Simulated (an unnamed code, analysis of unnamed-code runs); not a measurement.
# Can an added hole hop between Br atoms in LaBr3 (P6_3/m)?

Question: does an added hole stay on the Br atom where it is started in LaBr3 (P6_3/m), and if so, how high is the barrier for a hop to another Br site nearby? Model: a cell of 72 host atoms.

Program: the unnamed code. Level of theory: plane-wave PAW DFT, PBEsol+U; relaxation of all atoms of a supercell at fixed charge in a uniform background; PAW set soft_1. Results are calculated unless marked as measured.

## Step 1: The starting structure

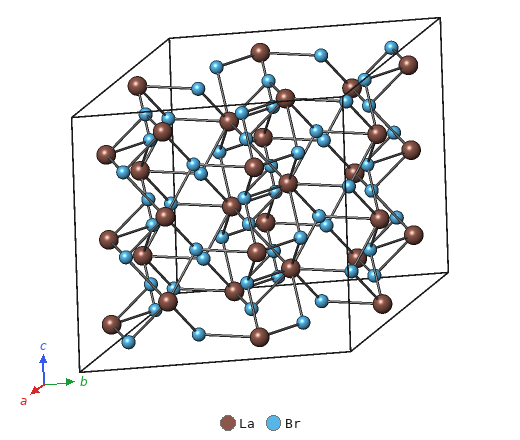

The starting structure, seen slightly off an axis (lanthanum brown, bromine blue). Some periodic images of atoms are drawn too.

The cell holds 72 atoms: 18 La and 54 Br. Cell: a = 13.725 Å, b = 13.725 Å, c = 13.354 Å, α = 90.0°, β = 90.0°, γ = 120.0°. It derives from LaBr3 (space group P6_3/m). Nearest the centre at fractional (0.500, 0.500, 0.500): Br47 at 1.77 Å, Br44 at 1.77 Å, La27 at 2.54 Å, La29 at 2.54 Å, Br32 at 3.14 Å, Br38 at 3.14 Å, Br71 at 3.61 Å, Br20 at 3.61 Å.

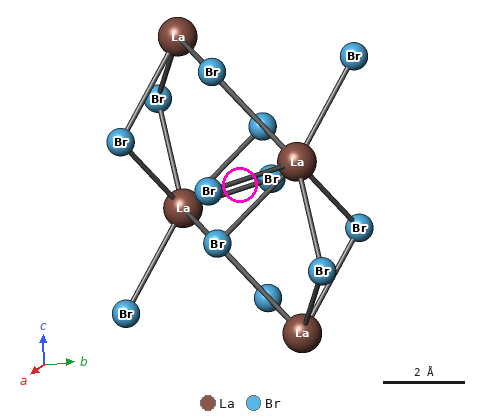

The atoms within 5 Å of the centre. A ring marks the centre wherever it is empty.

Hubbard terms: Br p 6.0 eV. They were chosen, not fitted, to curb self-interaction in the shells named, the trial site's among them. The two sites are Br47 and Br44. The cell's shortest repeat is 13.4 Å.

## Step 2: The cell without the carrier

The neutral cell is relaxed first, from small random displacements, so that bond lengths and moments with the carrier can be set beside those of a relaxed cell without it.

Contents of neutral.relax/input.yaml:

```yaml
crystal:
  lattice:
    - [11.88624184, 6.86252498, 0.0]
    - [-11.88624189, 6.8625249, 0.0]
    - [0.0, 0.0, 13.35366085]
  atoms:
    - { symbol: La, position: [0.0, 0.333333, 0.25] }
    - { symbol: La, position: [0.333333, 0.0, 0.25] }
    - { symbol: La, position: [0.666667, 0.666667, 0.25] }
    - { symbol: La, position: [0.0, 0.666667, 0.083333] }
    - { symbol: La, position: [0.333333, 0.333333, 0.083333] }
    - { symbol: La, position: [0.666667, 0.0, 0.083333] }
    - { symbol: Br, position: [0.104732, 0.595307, 0.25] }
    - { symbol: Br, position: [0.438066, 0.261974, 0.25] }
    - { symbol: Br, position: [0.771399, 0.928641, 0.25] }
    - { symbol: Br, position: [0.176092, 0.438066, 0.083333] }
    - { symbol: Br, position: [0.509425, 0.104732, 0.083333] }
    - { symbol: Br, position: [0.842759, 0.771399, 0.083333] }
    - { symbol: Br, position: [0.228601, 0.071359, 0.083333] }
    - { symbol: Br, position: [0.561934, 0.738026, 0.083333] }
    - { symbol: Br, position: [0.895268, 0.404693, 0.083333] }
    - { symbol: Br, position: [0.157241, 0.228601, 0.25] }
    - { symbol: Br, position: [0.490575, 0.895268, 0.25] }
    - { symbol: Br, position: [0.823908, 0.561934, 0.25] }
    - { symbol: Br, position: [0.071359, 0.842759, 0.25] }
    - { symbol: Br, position: [0.404693, 0.509425, 0.25] }
    - { symbol: Br, position: [0.738026, 0.176092, 0.25] }
    - { symbol: Br, position: [0.261974, 0.823908, 0.083333] }
    - { symbol: Br, position: [0.595307, 0.490575, 0.083333] }
    - { symbol: Br, position: [0.928641, 0.157241, 0.083333] }
    - { symbol: La, position: [0.0, 0.333333, 0.583333] }
    - { symbol: La, position: [0.333333, 0.0, 0.583333] }
    - { symbol: La, position: [0.666667, 0.666667, 0.583333] }
    - { symbol: La, position: [0.0, 0.666667, 0.416667] }
    - { symbol: La, position: [0.333333, 0.333333, 0.416667] }
    - { symbol: La, position: [0.666667, 0.0, 0.416667] }
    - { symbol: Br, position: [0.104732, 0.595307, 0.583333] }
    - { symbol: Br, position: [0.438066, 0.261974, 0.583333] }
    - { symbol: Br, position: [0.771399, 0.928641, 0.583333] }
    - { symbol: Br, position: [0.176092, 0.438066, 0.416667] }
    - { symbol: Br, position: [0.509425, 0.104732, 0.416667] }
    - { symbol: Br, position: [0.842759, 0.771399, 0.416667] }
    - { symbol: Br, position: [0.228601, 0.071359, 0.416667] }
    - { symbol: Br, position: [0.561934, 0.738026, 0.416667] }
    - { symbol: Br, position: [0.895268, 0.404693, 0.416667] }
    - { symbol: Br, position: [0.157241, 0.228601, 0.583333] }
    - { symbol: Br, position: [0.490575, 0.895268, 0.583333] }
    - { symbol: Br, position: [0.823908, 0.561934, 0.583333] }
    - { symbol: Br, position: [0.071359, 0.842759, 0.583333] }
    - { symbol: Br, position: [0.404693, 0.509425, 0.583333] }
    - { symbol: Br, position: [0.738026, 0.176092, 0.583333] }
    - { symbol: Br, position: [0.261974, 0.823908, 0.416667] }
    - { symbol: Br, position: [0.595307, 0.490575, 0.416667] }
    - { symbol: Br, position: [0.928641, 0.157241, 0.416667] }
    - { symbol: La, position: [0.0, 0.333333, 0.916667] }
    - { symbol: La, position: [0.333333, 0.0, 0.916667] }
    - { symbol: La, position: [0.666667, 0.666667, 0.916667] }
    - { symbol: La, position: [0.0, 0.666667, 0.75] }
    - { symbol: La, position: [0.333333, 0.333333, 0.75] }
    - { symbol: La, position: [0.666667, 0.0, 0.75] }
    - { symbol: Br, position: [0.104732, 0.595307, 0.916667] }
    - { symbol: Br, position: [0.438066, 0.261974, 0.916667] }
    - { symbol: Br, position: [0.771399, 0.928641, 0.916667] }
    - { symbol: Br, position: [0.176092, 0.438066, 0.75] }
    - { symbol: Br, position: [0.509425, 0.104732, 0.75] }
    - { symbol: Br, position: [0.842759, 0.771399, 0.75] }
    - { symbol: Br, position: [0.228601, 0.071359, 0.75] }
    - { symbol: Br, position: [0.561934, 0.738026, 0.75] }
    - { symbol: Br, position: [0.895268, 0.404693, 0.75] }
    - { symbol: Br, position: [0.157241, 0.228601, 0.916667] }
    - { symbol: Br, position: [0.490575, 0.895268, 0.916667] }
    - { symbol: Br, position: [0.823908, 0.561934, 0.916667] }
    - { symbol: Br, position: [0.071359, 0.842759, 0.916667] }
    - { symbol: Br, position: [0.404693, 0.509425, 0.916667] }
    - { symbol: Br, position: [0.738026, 0.176092, 0.916667] }
    - { symbol: Br, position: [0.261974, 0.823908, 0.75] }
    - { symbol: Br, position: [0.595307, 0.490575, 0.75] }
    - { symbol: Br, position: [0.928641, 0.157241, 0.75] }
basis:
  ecutwfc: 420
  xc_grid: 2
hamiltonian:
  xc: pbesol
  hubbard:
    sites: [{ species: Br, l: p, u_eff: 6.0 }]
    projectors: ortho-atomic
  pseudopotentials: { kind: paw, paw: { folder: soft_1 }, xc_functional: pbe }
kpoints:
  mp_grid: { grid: [1, 1, 1] }
scf:
  occupations: { method: fermi_dirac, width: 0.01 }
  max_iter: 120
  lower_state_search: "off"
output:
  forces: true
relax:
  f_tol: 0.02
  max_steps: 70
  random_displacement: { amplitude: 0.04, seed: 5403 }
checkpoint:
  write: "../neutral.relax.run"
  compress: false
  write_wavefunctions: true
  write_every: 100000
```

Run with:

```bash
dft run input.yaml --threads 8 --pin off --max-ram 17899MiB --backend cpu --events-out ev --progress --plain --runs-dir out
```

Numbers of over 12 decimals in the logs are rounded to 6 here.

Output:

```text
[... repeated set-up lines and file paths are left out, and long positions are rounded to six places ...]
Engine: dft, aarch64-unknown-linux-gnu
Pseudopotentials: kind: paw
Pseudopotential: La, paw, valence charge 11, recommended cutoff 420 eV (normal), soft_1/La.paw
Pseudopotential: Br, paw, valence charge 7, recommended cutoff 420 eV (normal), soft_1/Br.paw
Functional definition: PBEsol
  exchange = pbesol_x
  correlation = pbesol_c
Crystal: 72 atoms, lattice volume = 2178.506 Å³
Basis set: ecut = 420 eV, 42501 PW (Γ), exchange–correlation on 192×192×180 points (8 copies of the dense FFT grid, shifted against one another)
Bands: 360, of which v1, the nominal top of the filled ones, is band 288 counted from 1 (287 counted from 0)
Symmetry: 1 space group operations
k-points: 1
Non-local potential: La, projectors of the file, l = 0: 3, l = 1: 2, l = 2: 2, l = 3: 3
Non-local potential: Br, projectors of the file, l = 0: 2, l = 1: 2, l = 2: 2
PAW form: soft (Blöchl's): semilocal exchange-correlation on the pseudo side does not see the compensation charge
PAW frozen core: La, regenerated for the run's functional, and the local potential with it (the file was generated under x = pbe(κ = 0.804, μ = 0.219515), c = pbe(β = 0.066725))
PAW frozen core: Br, regenerated for the run's functional, and the local potential with it (the file was generated under x = pbe(κ = 0.804, μ = 0.219515), c = pbe(β = 0.066725))
PAW one-centre angular grid: La, 590 points (default); XC on 64 Gauss nodes
PAW one-centre angular grid: Br, 110 points (default); XC on 64 Gauss nodes
[...]
[... 2 atoms left out ...]
  atom  32  Br    -0.00251513     0.00338934     0.00071775
  [... 5 atoms left out ...]
  atom  38  Br     0.00618884    -0.00274689    -0.00384805
  [... 5 atoms left out ...]
  atom  44  Br     0.00424409    -0.00161574     0.00265430
  [... 2 atoms left out ...]
  atom  47  Br    -0.00345382     0.00340824    -0.00199084
  [... 5 atoms left out ...]
  atom  53  La     0.00212433    -0.00607188     0.00593550
  [... 17 atoms left out ...]
  atom  71  Br     0.00172834     0.00253384     0.00051662
  [... 1 atom left out ...]
  max |Σ_I F_I| component: 5.92e-5 eV/Å
--- Band table (eV) ---
  k-point 0: bands = ["-28.0883", "-28.0837", "-28.0829", "-28.0784", [... 352 left out ...] "6.5212", "6.5285", "6.5301", "6.5302"]
Occupation matrices written to <dir>
--- Relaxed structure (4 steps of the walk, 4 accepted, 0 SCFs on fresh bases) ---
  F+E_penalty+E_count = -258732.47551498 eV   max|allowed force component| = 8.301e-3 eV/Å
  atoms:
    - { symbol: La, position: [-0.000805, 0.333307, 0.250223] }
    - { symbol: La, position: [0.332775, 0.000104, 0.250072] }
    - { symbol: La, position: [0.666059, 0.666635, 0.250205] }
[...]
- { symbol: Br, position: [0.403065, 0.510873, 0.250237] }
[...]
- { symbol: La, position: [0.665894, 0.666579, 0.583490] }
    [... 1 atom left out ...]
    - { symbol: La, position: [0.332557, 0.333263, 0.416844] }
[...]
- { symbol: Br, position: [0.439562, 0.262700, 0.583523] }
[...]
- { symbol: Br, position: [0.558921, 0.737245, 0.416827] }
    [... 5 atoms left out ...]
    - { symbol: Br, position: [0.402989, 0.510957, 0.583360] }
    [... 2 atoms left out ...]
    - { symbol: Br, position: [0.595477, 0.488953, 0.416910] }
    [... 5 atoms left out ...]
    - { symbol: La, position: [0.332575, 0.333426, 0.750101] }
    [... 17 atoms left out ...]
    - { symbol: Br, position: [0.595380, 0.488981, 0.750082] }
    [... 1 atom left out ...]
[key lines of the parts left out:]
SCF converged after 3 iterations
Free energy (F): -258732.475515 eV
Fermi energy:    4.545144 eV
```

Elapsed: 76 s, on 8 threads of Arm Neoverse V1, shared host; peak memory 2.8 GiB.

The largest displacement from an ideal site is 0.032 Å.

[end of part 1 of 3]

[Logs are printed without paths, hosts, clocks, repeated set-up lines and the standing remarks that a program may print on its own settings, such as how far it seeks lower states.]

[Hosts, paths, dates, database ids (printed as entryN), source tags and the programs' standing remarks are cut or masked in the printed files.]
